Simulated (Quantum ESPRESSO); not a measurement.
**Fixed-spin-moment curve of SrMn2P2**

Wanted: E(M) for SrMn2P2 from a parallel start.

Program: Quantum ESPRESSO 7.5. Level of theory: PBEsol; plane waves with GBRV 1.5 PBEsol potentials, no spin-orbit coupling. Results are calculated unless marked as measured.

## (1) The structure

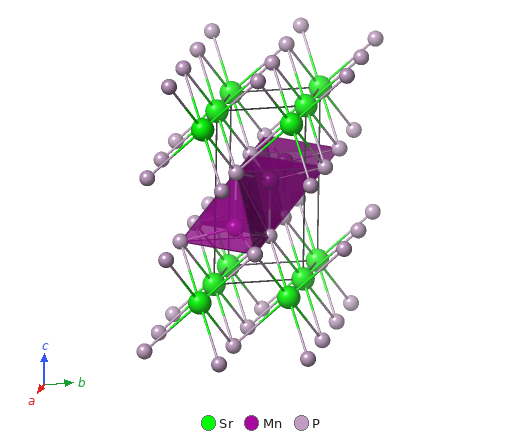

The cell as given, slightly off an axis (strontium green, manganese purple, phosphorus pink). 2×1×1 cells are drawn. Some periodic images of atoms are drawn too.

The cell comes from Materials Project 2023-11-01, a database of computed structures, and need not be the stable phase.

## (2) The free run

The input, pw.in:

```
&CONTROL
  calculation = 'scf'
  prefix = 'pwscf'
  outdir = './tmp'
  pseudo_dir = './pseudo'
  disk_io = 'nowf'
/
&SYSTEM
  ibrav = 0
  nat = 5
  ntyp = 3
  ecutwfc = 40
  ecutrho = 280
  nbnd = 38
  occupations = 'smearing'
  smearing = 'fd'
  degauss = 0.00999582
  nspin = 2
  starting_magnetization(1) = 0
  starting_magnetization(2) = 0.2333
  starting_magnetization(3) = 0
/
&ELECTRONS
  conv_thr = 1d-08
  electron_maxstep = 150
  mixing_beta = 0.3
/
ATOMIC_SPECIES
Sr     87.6200 sr_pbesol_v1.uspp.F.UPF
Mn     54.9380 mn_pbesol_v1.5.uspp.F.UPF
P      30.9738 p_pbesol_v1.5.uspp.F.UPF
CELL_PARAMETERS angstrom
   3.8517263772    0.0000000000    0.0000000000
  -1.9258631886    3.3356928911    0.0000000000
   0.0000000000    0.0000000000    7.1257470000
ATOMIC_POSITIONS crystal
Sr      0.0000000000    0.0000000000    0.0000000000
Mn      0.6666666700    0.3333333300    0.3877740000
Mn      0.3333333300    0.6666666700    0.6122260000
P       0.6666666700    0.3333333300    0.7059410000
P       0.3333333300    0.6666666700    0.2940590000
K_POINTS automatic
8 8 4 0 0 0
```

Command:

```
$ OMP_NUM_THREADS=1 mpirun -n 2 pw.x -nk 2 -in pw.in > pw.out
```

What it wrote:

```text
Program PWSCF v.7.5 starts

     Message from routine setup:
     using ibrav=0 with symmetry is DISCOURAGED, use correct ibrav instead

     K-points division:     npool     =       2
     Subspace diagonalization in iterative solution of the eigenvalue problem:

     G-vector sticks info
     --------------------
     sticks:   dense  smooth     PW     G-vecs:    dense   smooth      PW
     Sum        1027     583    169                49013    21181    3401

     Using Slab Decomposition

     bravais-lattice index     =            0
     lattice parameter (alat)  =       7.2787  a.u.
     unit-cell volume          =     617.8293 (a.u.)^3
     number of atoms/cell      =            5
     number of atomic types    =            3
     number of electrons       =        50.00
     number of Kohn-Sham states=           38
     kinetic-energy cutoff     =      40.0000  Ry
     charge density cutoff     =     280.0000  Ry
     scf convergence threshold =      1.0E-08
     mixing beta               =       0.3000
     number of iterations used =            8  plain     mixing
     Exchange-correlation= SLA  PW   PSX  PSC
                           (   1   4  10   8   0   0   0)

     celldm(1)=   7.278708  celldm(2)=   0.000000  celldm(3)=   0.000000
     celldm(4)=   0.000000  celldm(5)=   0.000000  celldm(6)=   0.000000

     crystal axes: (cart. coord. in units of alat)
               a(1) = (   1.000000   0.000000   0.000000 )
               a(2) = (  -0.500000   0.866025   0.000000 )
               a(3) = (   0.000000   0.000000   1.850014 )

     reciprocal axes: (cart. coord. in units 2 pi/alat)
               b(1) = (  1.000000  0.577350 -0.000000 )
               b(2) = (  0.000000  1.154701  0.000000 )
               b(3) = (  0.000000 -0.000000  0.540537 )

     PseudoPot. # 1 for Sr read from file:
     sr_pbesol_v1.uspp.F.UPF
     Pseudo is Ultrasoft + core correction, Zval = 10.0
     Generated by new atomic code, or converted to UPF format
     Using radial grid of  883 points,  6 beta functions with:
                l(1) =   0
                l(2) =   0
                l(3) =   1
                l(4) =   1
                l(5) =   2
                l(6) =   2
     Q(r) pseudized with  6 coefficients,  rinner =    1.400   1.400   1.400
                                                       1.400   1.400

     PseudoPot. # 2 for Mn read from file:
     mn_pbesol_v1.5.uspp.F.UPF
     Pseudo is Ultrasoft + core correction, Zval = 15.0
     Generated by new atomic code, or converted to UPF format
     Using radial grid of  859 points,  6 beta functions with:
                l(1) =   0
                l(2) =   0
                l(3) =   1
                l(4) =   1
                l(5) =   2
                l(6) =   2
     Q(r) pseudized with  8 coefficients,  rinner =    0.950   0.950   0.950
                                                       0.950   0.950

     PseudoPot. # 3 for P  read from file:
     p_pbesol_v1.5.uspp.F.UPF
     Pseudo is Ultrasoft + core correction, Zval =  5.0
     Generated by new atomic code, or converted to UPF format
     Using radial grid of  903 points,  6 beta functions with:
                l(1) =   0
                l(2) =   0
                l(3) =   1
                l(4) =   1
                l(5) =   2
                l(6) =   2
     Q(r) pseudized with  8 coefficients,  rinner =    1.300   1.300   1.300
                                                       1.300   1.300

     atomic species   valence    mass     pseudopotential
     Sr               10.00    87.62000     Sr( 1.00)
     Mn               15.00    54.93800     Mn( 1.00)
     P                 5.00    30.97380     P ( 1.00)

     Starting magnetic structure
     atomic species   magnetization
     Sr              0.000
     Mn              0.233
     P               0.000

     12 Sym. Ops., with inversion, found

   Cartesian axes

     site n.     atom                  positions (alat units)
         1        Sr     tau(   1) = (   0.0000000   0.0000000   0.0000000  )
         2        Mn     tau(   2) = (   0.5000000   0.2886751   0.7173873  )
         3        Mn     tau(   3) = (  -0.0000000   0.5773503   1.1326266  )
         4        P      tau(   4) = (   0.5000000   0.2886751   1.3060006  )
         5        P      tau(   5) = (  -0.0000000   0.5773503   0.5440132  )

     number of k points=    35  Fermi-Dirac smearing, width (Ry)=  0.0100
                       cart. coord. in units 2pi/alat
        k(    1) = (   0.0000000   0.0000000   0.0000000), wk =   0.0039062
        k(    2) = (   0.0000000   0.0000000   0.1351341), wk =   0.0078125
        k(    3) = (   0.0000000   0.0000000  -0.2702683), wk =   0.0039062
        k(    4) = (   0.0000000   0.1443376   0.0000000), wk =   0.0234375
        k(    5) = (   0.0000000   0.1443376   0.1351341), wk =   0.0234375
        [... 30 further k-points ...]

     Dense  grid:    49013 G-vectors     FFT dimensions: (  40,  40,  72)

     Smooth grid:    21181 G-vectors     FFT dimensions: (  30,  30,  60)

     Check: negative core charge=   -0.000028
     Generating pointlists ...
     new r_m :   0.3272 (alat units)  2.3818 (a.u.) for type    1
     new r_m :   0.2428 (alat units)  1.7673 (a.u.) for type    2
     new r_m :   0.2428 (alat units)  1.7673 (a.u.) for type    3

     Initial potential from superposition of free atoms

     starting charge      48.9688, renormalised to      50.0000

     negative rho (up, down):  3.302E-02 3.304E-02
     Starting wfcs are   47 randomized atomic wfcs

     Self-consistent Calculation

     iteration #  1     ecut=    40.00 Ry     beta= 0.30
     Davidson diagonalization with overlap
     ethr =  1.00E-02,  avg # of iterations =  3.9

     negative rho (up, down):  3.276E-02 3.278E-02

     total energy              =    -522.95530415 Ry
     estimated scf accuracy    <       1.94831710 Ry

     total magnetization       =     4.66 Bohr mag/cell
     absolute magnetization    =     5.03 Bohr mag/cell

     iteration #  2     ecut=    40.00 Ry     beta= 0.30
     Davidson diagonalization with overlap
     ethr =  3.90E-03,  avg # of iterations =  2.5

     negative rho (up, down):  3.273E-02 3.275E-02

     total energy              =    -523.11980123 Ry
     estimated scf accuracy    <       1.81040914 Ry

     total magnetization       =     4.46 Bohr mag/cell
     absolute magnetization    =     5.09 Bohr mag/cell

     iteration #  3     ecut=    40.00 Ry     beta= 0.30
     Davidson diagonalization with overlap
     ethr =  3.62E-03,  avg # of iterations =  1.1

     negative rho (up, down):  3.279E-02 3.282E-02

     total energy              =    -523.37095042 Ry
     estimated scf accuracy    <       0.40244207 Ry

     total magnetization       =     4.89 Bohr mag/cell
     absolute magnetization    =     5.40 Bohr mag/cell

     [... further iterations left out ...]

     iteration # 11     ecut=    40.00 Ry     beta= 0.30
     Davidson diagonalization with overlap
     ethr =  1.36E-08,  avg # of iterations =  2.7

     negative rho (up, down):  3.335E-02 3.341E-02

     total energy              =    -523.41860410 Ry
     estimated scf accuracy    <       0.00000418 Ry

     total magnetization       =     4.07 Bohr mag/cell
     absolute magnetization    =     4.60 Bohr mag/cell

     iteration # 12     ecut=    40.00 Ry     beta= 0.30
     Davidson diagonalization with overlap
     ethr =  8.35E-09,  avg # of iterations =  1.9

     negative rho (up, down):  3.335E-02 3.341E-02

     total energy              =    -523.41860503 Ry
     estimated scf accuracy    <       0.00000019 Ry

     total magnetization       =     4.06 Bohr mag/cell
     absolute magnetization    =     4.59 Bohr mag/cell

     iteration # 13     ecut=    40.00 Ry     beta= 0.30
     Davidson diagonalization with overlap
     ethr =  3.74E-10,  avg # of iterations =  4.1

     negative rho (up, down):  3.335E-02 3.341E-02

     total energy              =    -523.41860517 Ry
     estimated scf accuracy    <       0.00000008 Ry

     total magnetization       =     4.06 Bohr mag/cell
     absolute magnetization    =     4.60 Bohr mag/cell

     iteration # 14     ecut=    40.00 Ry     beta= 0.30
     Davidson diagonalization with overlap
     ethr =  1.64E-10,  avg # of iterations =  2.1

     negative rho (up, down):  3.335E-02 3.341E-02

     Magnetic moment per site  (integrated on atomic sphere of radius R)
     atom   1 (R=0.327)  charge=  8.0870  magn= -0.0007
     atom   2 (R=0.243)  charge= 12.8258  magn=  1.9421
     atom   3 (R=0.243)  charge= 12.8258  magn=  1.9421
     atom   4 (R=0.243)  charge=  2.6547  magn= -0.0817
     atom   5 (R=0.243)  charge=  2.6547  magn= -0.0817

     End of self-consistent calculation

     [... lines left out ...]
     the Fermi energy is    10.7936 ev

!    total energy              =    -523.41860523 Ry
     estimated scf accuracy    <          8.1E-09 Ry
     smearing contrib. (-TS)   =      -0.01676723 Ry
     internal energy E=F+TS    =    -523.40183800 Ry

     The total energy is F=E-TS. E is the sum of the following terms:
     one-electron contribution =    -349.26906513 Ry
     hartree contribution      =     193.57967155 Ry
     xc contribution           =     -82.69251698 Ry
     ewald contribution        =    -285.01992744 Ry

     total magnetization       =     4.06 Bohr mag/cell
     absolute magnetization    =     4.59 Bohr mag/cell

     convergence has been achieved in  14 iterations

=------------------------------------------------------------------------------=
   JOB DONE.
=------------------------------------------------------------------------------=
```

Elapsed: 1.7 min, on 2 MPI ranks of Arm Neoverse V1, shared host; peak memory 0.42 GiB.

Spin moment in the atom's sphere by atom:

```csv
atom,spin moment in the atom's sphere (μB)
Sr1,0.00
Mn2,1.94
Mn3,1.94
P4,-0.08
P5,-0.08
```

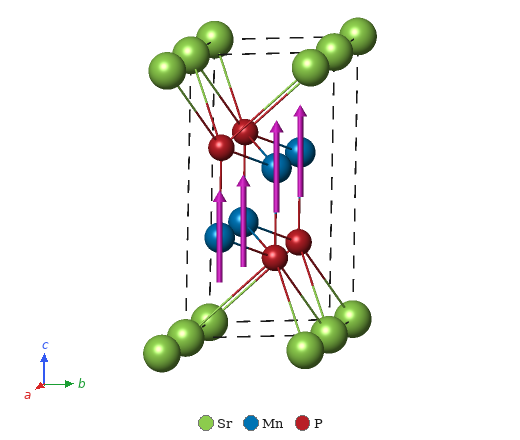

Spin moment in the atom's sphere as arrows, the longest 1.94 μB. Up and down stand for the sign. Arrows give size and sign along the axis of quantisation, drawn up and down the page. Bonds to atoms that aren't drawn are left out. 2×1×1 cells are drawn. Some periodic images of atoms are drawn too.

Numbers from this step:

```
smearing term TS       : 0.2281 eV
magnetization          : 4.063 μB
absolute magnetization : 4.594 μB
final state            : ferromagnetic
```

## (3) Moment fixed at 0 μB

The two spin channels are filled to separate Fermi energies, so that the total moment meets the target. Half of the up one less the down one is the slope dE/dM.

pw.in: that of step 2 with these lines changed.

```diff
@@ -13,3 +13,3 @@
   ecutrho = 280
-  nbnd = 38
+  nbnd = 37
   occupations = 'smearing'
@@ -19,4 +19,5 @@
   starting_magnetization(1) = 0
-  starting_magnetization(2) = 0.2333
+  starting_magnetization(2) = 0.0117
   starting_magnetization(3) = 0
+  tot_magnetization = 0
 /
```

What it wrote:

```text
     [... lines left out ...]
Program PWSCF v.7.5 starts
     [... lines left out ...]
     number of atoms/cell      =            5
     [... lines left out ...]
     number of electrons       =        50.00 (up:  25.00, down:  25.00)
     number of Kohn-Sham states=           37
     kinetic-energy cutoff     =      40.0000  Ry
     charge density cutoff     =     280.0000  Ry
     scf convergence threshold =      1.0E-08
     [... lines left out ...]
     12 Sym. Ops., with inversion, found
     [... lines left out ...]
     number of k points=    35  Fermi-Dirac smearing, width (Ry)=  0.0100
     [... lines left out ...]
     iteration # 14     ecut=    40.00 Ry     beta= 0.30
     [... lines left out ...]
     Magnetic moment per site  (integrated on atomic sphere of radius R)
     atom   1 (R=0.327)  charge=  8.0815  magn= -0.0000
     atom   2 (R=0.243)  charge= 12.8308  magn=  0.0000
     atom   3 (R=0.243)  charge= 12.8308  magn=  0.0000
     atom   4 (R=0.243)  charge=  2.6439  magn=  0.0000
     atom   5 (R=0.243)  charge=  2.6439  magn=  0.0000
     [... lines left out ...]
     the spin up/dw Fermi energies are    10.6969   10.6969 ev
!    total energy              =    -523.39206180 Ry
     estimated scf accuracy    <          7.2E-10 Ry
     smearing contrib. (-TS)   =      -0.03003297 Ry
     [... lines left out ...]
     total magnetization       =    -0.00 Bohr mag/cell
     absolute magnetization    =     0.00 Bohr mag/cell
     convergence has been achieved in  14 iterations
```

The job ended after 99 s (2 MPI ranks; peak memory 0.41 GiB; 3.3 min of CPU time).

Numbers from this step:

```yaml
magnetization: 0 μB
absolute_magnetization: 0 μB
half_the_difference_of_the_two_fermi_energies: 0 meV
largest_moment: 0 μB
```

## (4) Moment fixed at 0.548 μB

pw.in: that of step 3 with these lines changed.

```diff
@@ -13,3 +13,3 @@
   ecutrho = 280
-  nbnd = 37
+  nbnd = 38
   occupations = 'smearing'
@@ -19,5 +19,5 @@
   starting_magnetization(1) = 0
-  starting_magnetization(2) = 0.0117
+  starting_magnetization(2) = 0.0183
   starting_magnetization(3) = 0
-  tot_magnetization = 0
+  tot_magnetization = 0.548
 /
```

What it wrote:

```text
     [... lines left out ...]
Program PWSCF v.7.5 starts
     [... lines left out ...]
     number of atoms/cell      =            5
     [... lines left out ...]
     number of electrons       =        50.00 (up:  25.27, down:  24.73)
     number of Kohn-Sham states=           38
     kinetic-energy cutoff     =      40.0000  Ry
     charge density cutoff     =     280.0000  Ry
     scf convergence threshold =      1.0E-08
     [... lines left out ...]
     12 Sym. Ops., with inversion, found
     [... lines left out ...]
     number of k points=    35  Fermi-Dirac smearing, width (Ry)=  0.0100
     [... lines left out ...]
     iteration # 14     ecut=    40.00 Ry     beta= 0.30
     [... lines left out ...]
     Magnetic moment per site  (integrated on atomic sphere of radius R)
     atom   1 (R=0.327)  charge=  8.0817  magn= -0.0102
     atom   2 (R=0.243)  charge= 12.8308  magn=  0.2968
     atom   3 (R=0.243)  charge= 12.8308  magn=  0.2968
     atom   4 (R=0.243)  charge=  2.6441  magn= -0.0183
     atom   5 (R=0.243)  charge=  2.6441  magn= -0.0183
     [... lines left out ...]
     the spin up/dw Fermi energies are    10.6510   10.7519 ev
!    total energy              =    -523.39308940 Ry
     estimated scf accuracy    <          1.4E-09 Ry
     smearing contrib. (-TS)   =      -0.02950437 Ry
     [... lines left out ...]
     total magnetization       =     0.55 Bohr mag/cell
     absolute magnetization    =     0.74 Bohr mag/cell
     convergence has been achieved in  14 iterations
```

It took 100 s on 2 MPI ranks; peak memory 0.41 GiB.

Spin moment in the atom's sphere by atom:

```csv
atom,spin moment in the atom's sphere (μB)
Sr1,-0.010
Mn2,0.297
Mn3,0.297
P4,-0.018
P5,-0.018
```

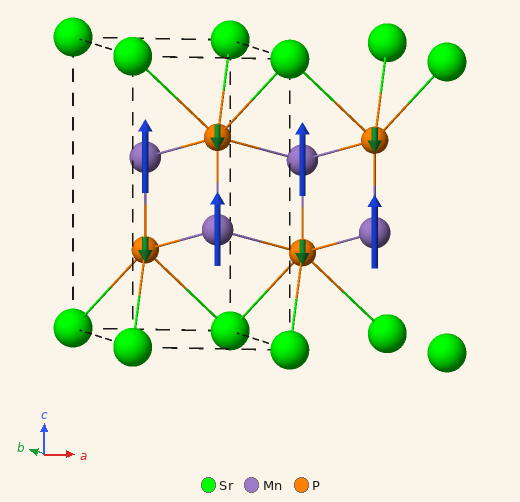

Spin moment in the atom's sphere as arrows, the longest 0.297 μB. Up and down stand for the sign. Arrows give size and sign along the axis of quantisation, drawn up and down the page. Each arrow also spans its atom, so small moments look longer than they are. The two directions have two colours. Bonds to atoms that aren't drawn are left out. 2×1×1 cells are drawn. Some periodic images of atoms are drawn too.

Read from the output:

- magnetization: 0.548 μB
- absolute magnetization: 0.744 μB
- half the difference of the two Fermi energies: -50.5 meV

[end of part 1 of 2]

[Logs and program files are shortened in this print: banners, set-up blocks, solver, clock and traceback lines can be left out without a mark of their own.]

[Logs are printed without paths, hosts, clocks, repeated set-up lines and the standing remarks that a program may print on its own settings, such as how far it seeks lower states.]

[Hosts, paths, dates, database ids (printed as entryN), source tags and the programs' standing remarks are cut or masked in the printed files.]

[Where a cell is said to come from a database of computed structures, the database is the Materials Project.]
